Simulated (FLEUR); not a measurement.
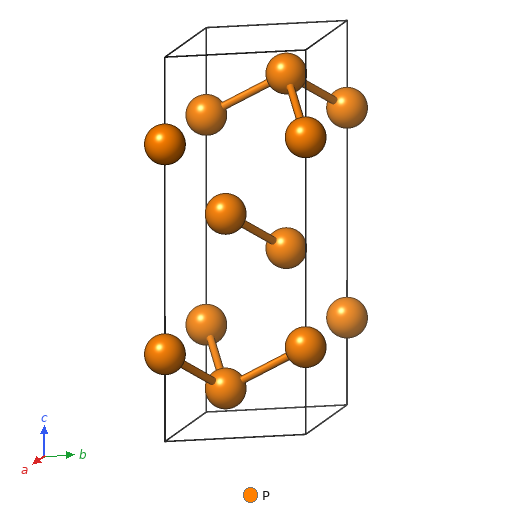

System: P, space group R-3m (No. 166). The picture shows the conventional cell.

Starting cell:
```
P
1.0
     1.72573    0.99635    3.12968
    -1.72573    0.99635    3.12968
     0.00000   -1.99270    3.12968
P
2
Direct
  0.77292 0.77292 0.77292
  0.22708 0.22708 0.22708
```

How it was computed, with FLEUR MaX-R8.1 (later development tree): all-electron LAPW DFT, collinear spins; energies at scaled volumes of the given cell, shape and fractions fixed, counted from the fit's minimum, third-order Birch-Murnaghan fit. Level: PBE, collinear spin.

```csv
setting,value
k mesh,9×9×9
occupations,Fermi–Dirac
smearing width,0.05 eV
potentials,all electron
program settings,"basis FLAPW, kmax 4 1/bohr"
```

Predict the energy against volume. The volume takes the values 15.18, 15.50, 16.14, 16.79, 17.11 Å³/atom.

A third-order Birch–Murnaghan fit gives V0 = 16.53 Å³/atom, B0 = 85.5 GPa and B′ = 3.7. The energy is 33.84 meV/atom at volume 15.18 Å³/atom and 5.23 meV/atom at 17.11 Å³/atom; the lowest computed point is at volume 16.79 Å³/atom (1.03 meV/atom).

```csv
volume (Å³/atom),energy (meV/atom)
15.18,33.84
15.50,18.94
16.14,2.53
16.79,1.03
17.11,5.23
```

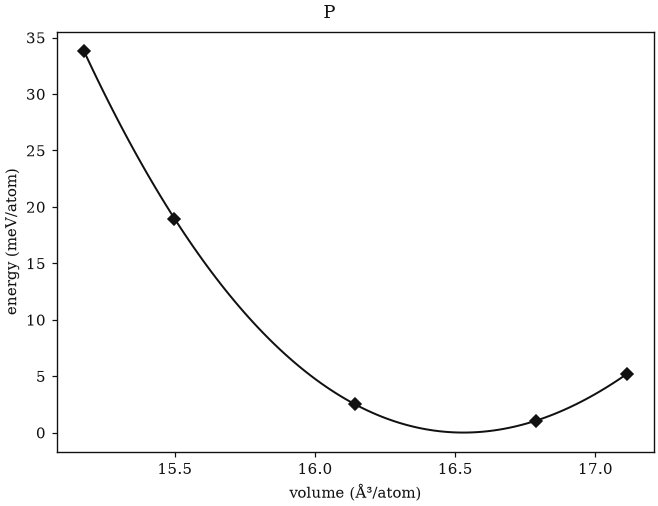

Keep in mind: small basis for a fit; shape and atomic fractions are frozen while scaling, which makes layered, chain and framework solids too stiff.
